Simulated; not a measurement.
**CaI (P-6m2): relaxations under a series of pressures in Python**

How does CaI (P-6m2) give way under pressure? Wanted for CaI (P-6m2): relaxations under a series of pressures.

All numbers are computed with the Python package of the program. Level of theory: DFT PBE, plane waves, PAW.

## (1) The system

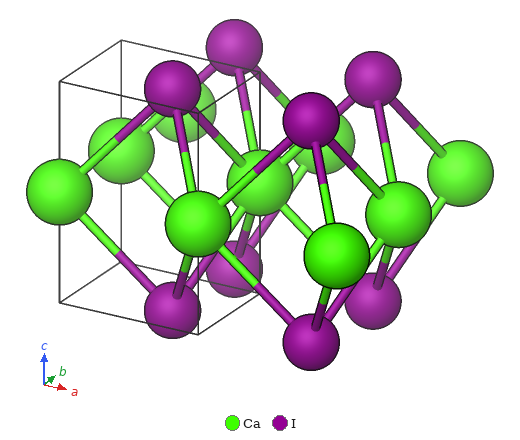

The starting structure, viewed slightly off an axis; calcium green, iodine purple. 2×2×1 cells are drawn. Atoms on cell faces are repeated.

The script holds or builds the structure itself.

## (2) The code

compress_cai.py

```python
"""Volume and enthalpy of CaI against pressure."""

import warnings

import dft as az
import numpy as np
import pandas as pd

CUTOFF = 450
KGRID = (8, 8, 7)
FILLING = "Fermi-Dirac"
SMEARING_WIDTH = 0.1

def edges_and_angles(cell):
    cell = np.asarray(cell)
    a, b, c = np.linalg.norm(cell, axis=1)
    cosines = cell[1] @ cell[2] / (b * c), cell[0] @ cell[2] / (a * c), cell[0] @ cell[1] / (a * b)
    return (a, b, c, *np.degrees(np.arccos(cosines)))

warnings.simplefilter("ignore", az.DeckWarning)

cai = (
    az.Lattice.of([4.14682046, 0.0, 0.0], [-2.07341023, 3.59125187, 0.0], [0.0, 0.0, 4.576229])
    .atom("Ca", [0.0, 0.0, 0.5])
    .atom("I", [2 / 3, 1 / 3, 0.0])
)

model = (
    cai.calculation()
    .pseudopotentials("paw")
    .basis(CUTOFF)
    .kpoints(*KGRID)
    .occupations(FILLING, width=SMEARING_WIDTH)
)

# H = F + PV, with 1 GPa A^3 = 1/160.21766 eV
rows = []
for pressure in [-2, 0, 2, 5, 10]:
    res = model.relax(cell=True, pressure=pressure).run(threads=1)
    cell = res.lattice.cell_ang
    n_atoms = len(res.lattice.sites)
    volume = abs(np.linalg.det(cell)) / n_atoms
    enthalpy = res.report["free_energy_ev"] / n_atoms + pressure * volume / 160.21766
    rows.append((pressure, volume, enthalpy, *edges_and_angles(cell)))
    print(f"{pressure} GPa done: {volume:.4f} A^3/atom")

table = pd.DataFrame(rows, columns=["P_GPa", "V_A3_atom", "H_eV_atom", "a", "b", "c", "alpha", "beta", "gamma"])
print(table.round(4).to_string(index=False))
p, v = np.array([row[0] for row in rows], float), np.array([row[1] for row in rows])
print("mean bulk modulus between rows (GPa):", np.round(-np.diff(p) / np.diff(np.log(v)), 1))
```

## (3) The calls as engine input

The engine receives this input (first run):

```yaml
crystal:
  lattice:
    - [4.14682046, 0.0, 0.0]
    - [-2.07341023, 3.59125187, 0.0]
    - [0.0, 0.0, 4.576229]
  atoms:
    - { symbol: Ca, position: [0.0, 0.0, 0.5] }
    - { symbol: I, position: [0.6666666666666666, 0.3333333333333333, 0.0] }
basis:
  ecutwfc: 450.0
kpoints:
  mp_grid:
    grid: [8, 8, 7]
hamiltonian:
  pseudopotentials:
    kind: paw
scf:
  occupations:
    method: fermi_dirac
    width: 0.1
relax:
  cell:
    p_target: -2.0
```

## (4) The run

Command:

```console
python compress_cai.py
```

What it wrote:

```text
-2 GPa done: 38.3036 A^3/atom
0 GPa done: 33.9562 A^3/atom
2 GPa done: 31.4716 A^3/atom
5 GPa done: 29.1107 A^3/atom
10 GPa done: 26.6064 A^3/atom
 P_GPa  V_A3_atom  H_eV_atom      a      b      c  alpha  beta  gamma
    -2    38.3036 -4666.3279 4.2900 4.2900 4.8065   90.0  90.0  120.0
     0    33.9562 -4665.8808 4.1397 4.1397 4.5760   90.0  90.0  120.0
     2    31.4716 -4665.4740 4.0412 4.0412 4.4504   90.0  90.0  120.0
     5    29.1107 -4664.9084 3.9418 3.9418 4.3268   90.0  90.0  120.0
    10    26.6064 -4664.0421 3.8269 3.8269 4.1955   90.0  90.0  120.0
mean bulk modulus between rows (GPa): [16.6 26.3 38.5 55.6]
```

Wall time 2.1 min (1 thread of Arm Neoverse V1, shared host); peak memory 0.51 GiB.

## (5) Run by run

The 5 runs, in the order started:

```csv
run,pressure asked (GPa),energy from run 2 (meV/atom),final volume (Å³/atom),pressure (GPa),SCF cycles in all,CPU time (s)
1,-2,31.04,38.30,-1.98,36,28
2,0,0.00,33.96,-0.04,18,15
3,2,14.02,31.47,2.00,31,24
4,5,64.00,29.11,5.00,31,24
5,10,178.10,26.61,9.98,42,33
```

Energies are free energies F = E - TS of the smeared occupations. 

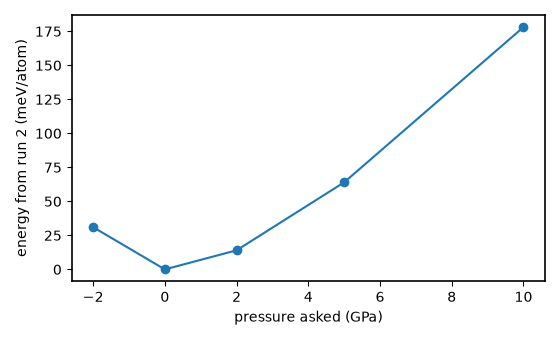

Energy against pressure asked; lines join the points.

## (6) How the relaxation of run 1 went

Relaxation path:

```csv
step,E - E(step 1) (eV/cell),largest force component (eV/Å),pressure (GPa),volume (Å³)
1,0.0000,0.0000,-0.12,68.15
2,0.0152,0.0000,-1.12,71.80
3,0.0479,0.0000,-1.81,75.36
4,0.0626,0.0000,-1.99,76.61
5,0.0619,0.0000,-1.98,76.61
```

Step 1 is the start. Step 5 repeats the geometry before it on a plane-wave basis chosen anew for that cell, so its energy need not be comparable with the rows above.

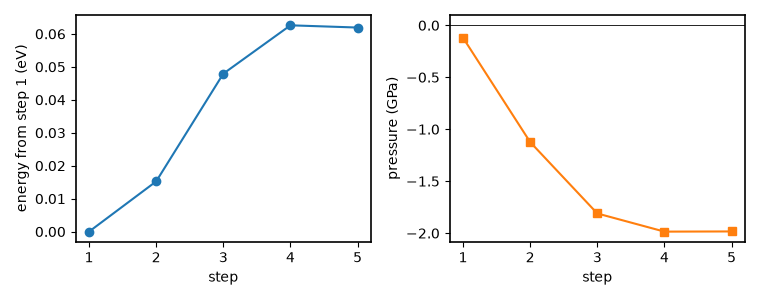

Energy and pressure along the relaxation.

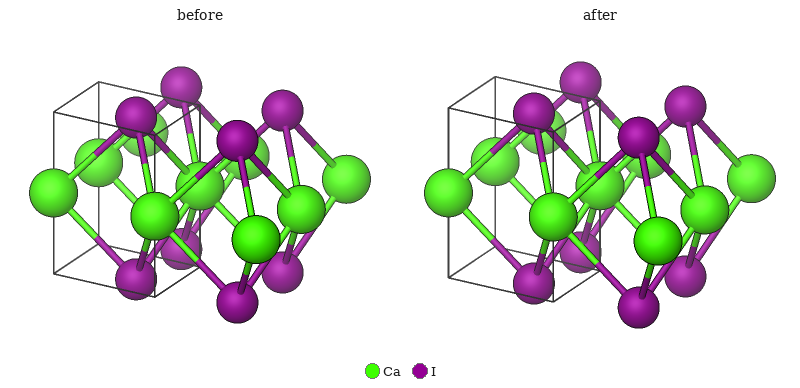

Before and after, at one scale.

«Before» is this run's own start.

|  | before | after | change |
| --- | --- | --- | --- |
| a (Å) | 4.147 | 4.290 | +3.5 % |
| b (Å) | 4.147 | 4.290 | +3.5 % |
| c (Å) | 4.576 | 4.806 | +5.0 % |
| volume (Å³/atom) | 34.08 | 38.30 | +12.4 % |
| shortest distance (Å) | 3.312 | 3.451 | +4.2 % |
| space group (0.01 Å) | P-6m2 | P-6m2 | same |

The run keeps the 12 symmetry operations of the start, so it could not have lowered the symmetry.

Under a set pressure the enthalpy E + pV is minimised, so E itself may rise.

## (7) How the relaxation of run 5 went

Step by step:

| step | E - E(step 1) (eV/cell) | largest force component (eV/Å) | pressure (GPa) | volume (Å³) |
| --- | --- | --- | --- | --- |
| 1 | 0.0000 | 0.0000 | -0.12 | 68.15 |
| 2 | 0.1097 | 0.0000 | 4.55 | 58.84 |
| 3 | 0.4905 | 0.0000 | 12.61 | 51.29 |
| 4 | 0.3424 | 0.0000 | 9.74 | 53.43 |
| 5 | 0.3554 | 0.0000 | 9.99 | 53.21 |
| 6 | 0.3555 | 0.0000 | 10.00 | 53.21 |
| 7 | 0.3561 | 0.0000 | 9.98 | 53.21 |

Step 1 is the start. Step 7 repeats the geometry before it on a plane-wave basis chosen anew for that cell, so its energy need not be comparable with the rows above.

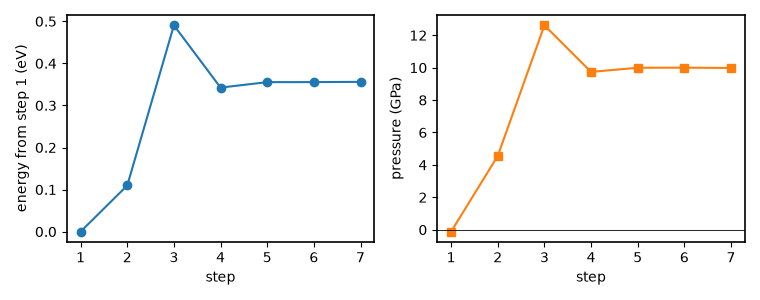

Energy and pressure along the relaxation.

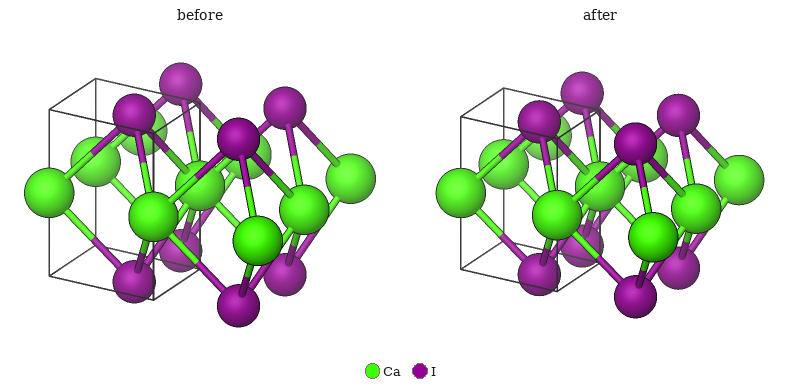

Before and after, at one scale.

«Before» is this run's own start.

|  | before | after | change |
| --- | --- | --- | --- |
| a (Å) | 4.147 | 3.827 | -7.7 % |
| b (Å) | 4.147 | 3.827 | -7.7 % |
| c (Å) | 4.576 | 4.195 | -8.3 % |
| volume (Å³/atom) | 34.08 | 26.61 | -21.9 % |
| shortest distance (Å) | 3.312 | 3.047 | -8.0 % |
| space group (0.01 Å) | P-6m2 | P-6m2 | same |

The run keeps the 12 symmetry operations of the start, so it could not have lowered the symmetry.

Under a set pressure the enthalpy E + pV is minimised, so E itself may rise.

## (8) What came out

```
                                   quantity             value
bulk modulus between neighbouring pressures  16.6 to 55.6 GPa
                              runs compared                 5
                            range of energy   178.10 meV/atom
```

What this shows: The crystal stiffens as it is compressed. The volume falls from 38.30 Å³ an atom at -2 GPa to 26.61 at 10 GPa, by 30.5 %. Between -2 and 0 GPa, -V dP/dV is about 17 GPa, a mean over that step. In run 1, over 3 moves the cell grew by 12.4 % in volume under the -2 GPa asked, and the space group stayed P-6m2. In run 5, the volume shrank by 21.9 % over 5 moves under the 10 GPa asked, and the space group stayed P-6m2. Caveats:
- The cell holds an odd number of electrons and is run without spin, so a magnetic state may lie lower.
- At a fixed pressure a relaxation lowers the enthalpy F + PV, while F alone can rise.
- No functional is typed, so the default, PBE, holds.
- This cell is a computed structure, which may not be the phase found in nature.
- Symmetry holds the cell in this phase, so another phase that may be stable under pressure is not reached.
